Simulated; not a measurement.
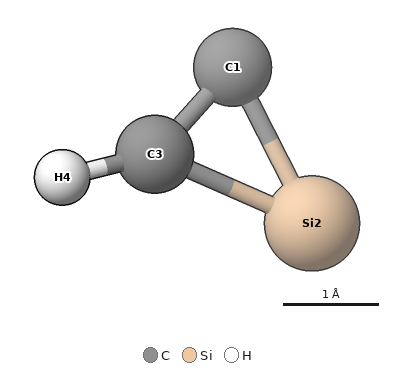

*The structure (ball-and-stick view, seen at a tilt; atoms are numbered from 1 in the order of the input).*

Bond lengths as drawn: C–C 1.30 Å, C–H 1.08 Å and C–Si 1.84 to 1.88 Å.

C2HSi: single-point calculation

The run: single-point calculation of C2HSi, multiplicity 2. Method and program: UKS B3LYP-D4/def2-TZVPP.

The geometry comes from this level: PBE0-D4/def2-TZVP.

## The input
```yaml
crystal:
  periodic: [false, false, false]
  atoms:
    - {symbol: C, position_ang: [1.012932, 0.112438, 0.331674]}
    - {symbol: Si, position_ang: [-0.133635, -1.224224, 0.881686]}
    - {symbol: C, position_ang: [-0.136297, 0.269731, -0.262607]}
    - {symbol: H, position_ang: [-0.742999, 0.842054, -0.950753]}
basis:
  gaussian: {orbitals: def2-TZVPP}
magnetization: {spin_polarized: true, initial_magnetization: 1}
hamiltonian: {xc: {name: B3LYP}, dispersion: d4}
```

Hardware: 2 threads of Arm Neoverse V1, 95 GiB of memory available, shared host.

Launch command:
```bash
dft run in.yaml --threads 2 --pin off --events-out ev --progress --plain --max-ram 4352MiB
```

## Log
```
Functional definition: B3LYP
  name "B3LYP"
  cite "Stephens, Devlin, Chabalowski & Frisch, J. Phys. Chem. 98, 11623 (1994) doi:10.1021/j100096a001"
  cite "Becke, Phys. Rev. A 38, 3098 (1988) doi:10.1103/PhysRevA.38.3098"
  cite "Lee, Yang & Parr, Phys. Rev. B 37, 785 (1988) doi:10.1103/PhysRevB.37.785"
  cite "Vosko, Wilk & Nusair, Can. J. Phys. 58, 1200 (1980) doi:10.1139/p80-159"
  parameter a0 = 0.2
  parameter ax = 0.72
  parameter ac = 0.81
  exchange = (1 - a0 - ax)*slater_x + ax*b88_x + a0*exact_x
  correlation = (1 - ac)*vwn_rpa_c + ac*lyp_c
710 factors; their error is unknown
mean field evaluation 1: about -9956.7479 eV, gradient 3.9e1 eV
mean field evaluation 2: about -9918.5805 eV, gradient 8.3e1 eV
mean field evaluation 4: about -9964.6479 eV, gradient 8.2e0 eV
mean field evaluation 8: about -9964.9923 eV, gradient 2.0e-1 eV
mean field evaluation 16: about -9965.0040 eV, gradient 4.7e-4 eV
mean field -9965.00404875 eV, -366.2071442692 hartree, gradient 2.4e-5 eV, S^2 0.756332; 0 other end points of the search recorded, 0 dependent functions left out
reference -9965.00425043 eV, -366.2071516808 hartree; 14, 13 occupied and 104, 105 virtual orbitals, 710 factors
Total energy: -9965.13429204 eV, -366.2119306217 hartree
```

## Key numbers

```json
{"quantity": "outcome", "value": "converged"}
{"quantity": "total energy", "value": "−9965.1343 eV"}
{"quantity": "mean-field energy", "value": "−9965.0043 eV"}
{"quantity": "dispersion energy", "value": "−0.1300 eV"}
{"quantity": "⟨S²⟩", "value": "0.756"}
{"quantity": "SCF solution under orbital rotations", "value": "stable"}
{"quantity": "wall time", "value": "1.9 s (CPU time 3.6 s)"}
{"quantity": "peak memory", "value": "0.19 GiB"}
```
